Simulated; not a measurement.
## Run report: SiC, single-point calculation

The run: single-point calculation of SiC (F-43m, 2 atoms in the cell). Method and program: DFT PBEsol, scalar-relativistic, plane waves, PAW, no spin polarisation.

The structure derives from a Materials Project entry. Figures and captions count atoms from 1; the log counts them from 0 in places.

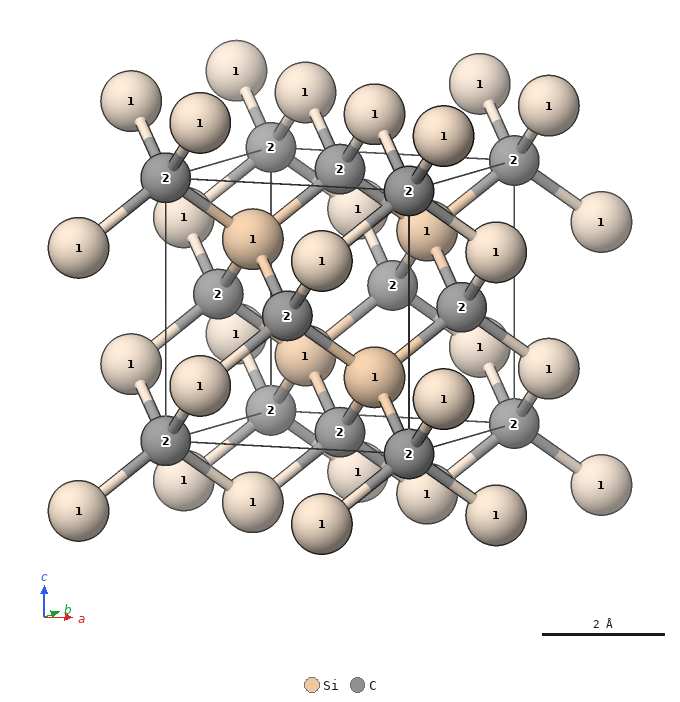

*The structure as given in the input (ball-and-stick view of the cell 4 times as large as that of the calculation, set on its symmetry axes, seen slightly off an axis; neighbours outside the cell are drawn fainter; atoms are numbered from 1 in the order of the input). An atom can appear more than once, as a periodic image.*

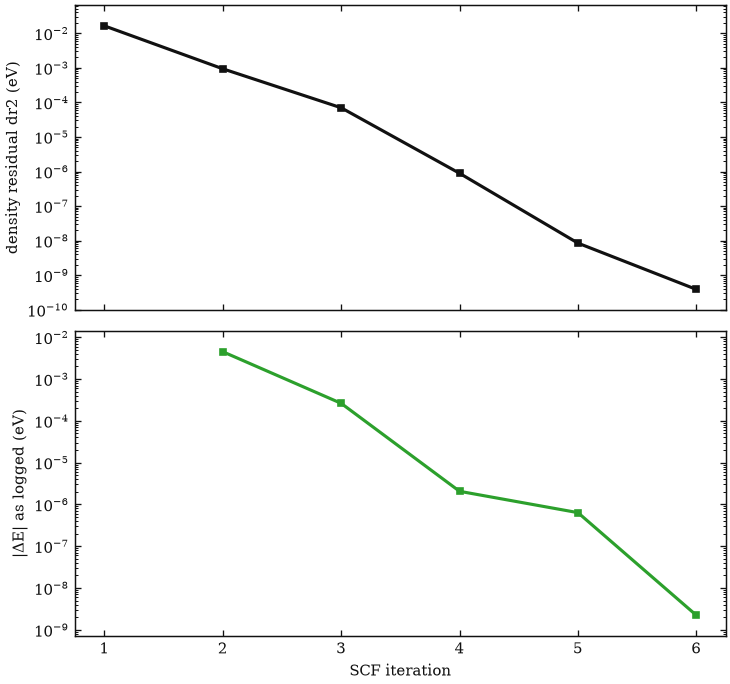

*Convergence of the self-consistent field: density residual dr2 and size of the energy change against the SCF iteration.*

The residual falls at every step.

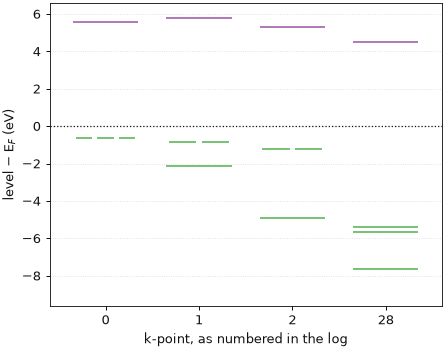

*Kohn–Sham levels near the Fermi level (dotted) at the few k-points that the log prints; levels within 0.02 eV of each other stand side by side.*

Among these points the highest filled and lowest empty levels are 5.12 eV apart; the gap on the full mesh, 1.24 eV, has an edge at a point that isn't printed.

These pictures come from the run below.

## The input
```yaml
crystal:
  lattice:
    - [0.0, 2.1769966238, 2.1769966238]
    - [2.1769966238, 0.0, 2.1769966238]
    - [2.1769966238, 2.1769966238, 0.0]
  atoms:
    - { symbol: Si, position: [0.25, 0.25, 0.25] }
    - { symbol: C, position: [0.0, 0.0, 0.0] }
basis:
  ecutwfc: 420
kpoints:
  mp_grid: { grid: [8, 8, 8] }
hamiltonian:
  xc: pbesol
scf:
  occupations: { method: gaussian, width: 0.1 }
output:
  forces: true
  stress: true
  eigenvalues: true
```

Run as:
```bash
dft run input.yaml --threads 8 --pin off --max-ram 16384MiB --backend cpu --events-out ev --progress --plain --runs-dir out
```

## What the program printed
```
Engine: dft, x86_64-unknown-linux-gnu
Pseudopotentials: kind: paw
Pseudopotential: Si, paw, valence charge 4, recommended cutoff 420 eV (normal), Si.paw
Pseudopotential: C, paw, valence charge 4, recommended cutoff 420 eV (normal), C.paw
Functional definition: PBEsol
  exchange = pbesol_x
  correlation = pbesol_c
Crystal: 2 atoms, lattice volume = 20.635 Å³
Basis set: ecut = 420 eV, 411 PW (Γ), exchange–correlation on 48×48×48 points (8 copies of the dense FFT grid, shifted against one another)
Bands: 8, of which v1, the nominal top of the filled ones, is band 4 counted from 1 (3 counted from 0)
Symmetry: 24 space group operations
Space group: F-43m (ITA 216), of the structure as read, at distance tolerance 2.7e-5 Å
k-points: 29 of 512 (time reversal used)
Non-local potential: Si, projectors of the file, l = 0: 2, l = 1: 2, l = 2: 2
Non-local potential: C, projectors of the file, l = 0: 2, l = 1: 2, l = 2: 1
PAW form: soft (Blöchl's): semilocal exchange-correlation on the pseudo side does not see the compensation charge
PAW frozen core: Si, regenerated for the run's functional, and the local potential with it (the file was generated under x = pbe(κ = 0.804, μ = 0.2195149727645171), c = pbe(β = 0.06672455060314922))
PAW frozen core: C, regenerated for the run's functional, and the local potential with it (the file was generated under x = pbe(κ = 0.804, μ = 0.2195149727645171), c = pbe(β = 0.06672455060314922))
PAW one-centre angular grid: Si, 110 points (default); XC on 64 Gauss nodes
PAW one-centre angular grid: C, 110 points (default); XC on 64 Gauss nodes
Initial density: superposition of atomic densities (neutral atoms: chi_scale 0, normalization atom), corrected by the library's trained network
Initial wavefunctions: pseudopotential atomic-orbital guess
Functional: x = pbesol(κ = 0.804, μ = 0.12345679012345678), c = pbesol(β = 0.046)
SCF iter   1: F=—  HF=-868.709609 eV  |F-HF|=—  |Δ(HF+E_count)|=         —  Δρ=8.12e-3  dr2=1.64e-2  ethr=1.77e-3  ⟨swp⟩=5.3  Hψ=1868  notcnv=0
preconditioner: auto → none  [insulator: Δε(μ)=1.136 eV  Ē_g=13.973 eV  σ=0.100 eV  W_gap=1.00  n_scr=0 (ndim 8)  ℏωp=23.1 eV  f_vac=0.000  D(μ)=0.00/eV (n_scr^D=0)  ε∞_Penn≈3.7]
SCF iter   2: F=—  HF=-868.705107 eV  |F-HF|=—  |Δ(HF+E_count)|=   4.50e-3  Δρ=2.36e-3  dr2=9.39e-4  ethr=2.05e-4  ⟨swp⟩=1.9  Hψ=514  notcnv=0
SCF iter   3: F=—  HF=-868.704845 eV  |F-HF|=—  |Δ(HF+E_count)|=   2.62e-4  Δρ=7.32e-4  dr2=7.00e-5  ethr=1.17e-5  ⟨swp⟩=2.8  Hψ=347  notcnv=0
SCF iter   4: F=—  HF=-868.704847 eV  |F-HF|=—  |Δ(HF+E_count)|=   2.06e-6  Δρ=1.00e-4  dr2=8.90e-7  ethr=8.76e-7  ⟨swp⟩=2.0  Hψ=345  notcnv=0
iter 5 did not close the SCF: its close was put off for the readings that it lacked (scf_convergence_deferred on its scf_iter line)
SCF iter   5: F=-868.704848 eV  HF=-868.704848 eV  |F-HF|=4.01e-9  |Δ(HF+E_count)|=   6.36e-7  Δρ=7.19e-6  dr2=8.49e-9  ethr=1.11e-8  ⟨swp⟩=2.2  Hψ=328  notcnv=0
SCF iter   6: F=-868.704848 eV  HF=-868.704848 eV  |F-HF|=2.26e-11  |Δ(HF+E_count)|=   2.23e-9  Δρ=1.82e-6  dr2=3.89e-10  ethr=1.06e-10  ⟨swp⟩=2.0  Hψ=708  notcnv=0
SCF 1 converged in 6 iterations: F = -868.704848 eV  dr2 = 3.89e-10
  greatest PAW one-centre occupation: 0.643 electrons in one spin orbital (limit 2), on the C atom at site 1 (counted from 0), in its partial waves of l = 0
SCF converged after 6 iterations
Free energy (F): -868.704848 eV
Harris-Foulkes:  -868.704848 eV  (|F-HF|=2.26e-11)
Internal energy: -868.704848 eV  (E = F + TS)
E sigma→0 (E₀):  -868.704848 eV
Fermi energy:    10.074309 eV
--- Per-component energies (eV) ---
  E_band       = 28.299274
  E_kinetic    = 135.410219
  E_local      = -103.635848  (includes V_loc(G=0)·N_el)
  E_nonlocal   = 52.014238
  E_hartree    = 31.515154
  E_xc         = -104.659718
  E_vxc        = -109.199109  (∫ρ·V_xc dr)
  E_paw        = -594.355716  (= ΣΔE_a)
  E_vpaw       = -9.320466  (= ΣTr[D̂ρ^β])
  E_aug_tail   = 0.000014  (compensation charges beyond the density's cutoff)
  E_ewald      = -285.045852
  E_core_change = 0.052661  (= ΣΔE_core)
  E_smearing   = -0.000000  (= −TS)
  E_closure    = -0.000000  (closes the sum)
  Σ components = -868.704848   (vs F -868.704848, Δ=0.00e0)
--- Forces (eV/Å), atoms counted from 1 ---
  atom   1  Si    -0.00000000     0.00000000     0.00000000
  atom   2  C      0.00000000    -0.00000000     0.00000000
  max |Σ_I F_I| component: 3.70e-17 eV/Å
--- Stress (GPa, compression-positive) ---
        0.435230      -0.000000      -0.000000
        0.000000       0.435230       0.000000
       -0.000000       0.000000       0.435230
  P = ⅓ Tr σ = 0.4352 GPa (4.352 kbar)
--- Band table (eV; the first three rows and the last of 29) ---
  k-point 0: bands = ["-5.9893", "9.4541", "9.4541", "9.4541", "15.6531", "16.7149", "16.7149", "16.7149"]
  k-point 1: bands = ["-5.6827", "7.9607", "9.2516", "9.2516", "15.8810", "17.0677", "17.0677", "17.2463"]
  k-point 2: bands = ["-4.7853", "5.1349", "8.8440", "8.8440", "15.3948", "17.3088", "17.3088", "18.7435"]
  k-point 28: bands = ["-0.6677", "2.4081", "4.3928", "4.6996", "14.5776", "18.8392", "18.8957", "19.0932"]
```

## Results in brief

| quantity | value |
| --- | --- |
| outcome | converged |
| space group (tolerance 0.01 Å) | F-43m (216) |
| electrons treated | 8 |
| free energy | −868.7048 eV |
| Fermi energy | 10.074 eV |
| gap on the k-point mesh | 1.24 eV |
| pressure | 0.44 GPa |
| largest force (length of the vector) | under 0.001 eV/Å |
| hardware | 8 threads of INTEL XEON PLATINUM @ 2.30GHz (Emerald Rapids), 24 GiB of memory available, shared host |
| peak memory | 0.33 GiB |

Timing: the PBEsol single point behind this (2 atoms in its input) took 0.2 s of wall time on 8 threads of Intel Xeon Platinum 8581C (Emerald Rapids). The machine was shared, and the program was a development build.
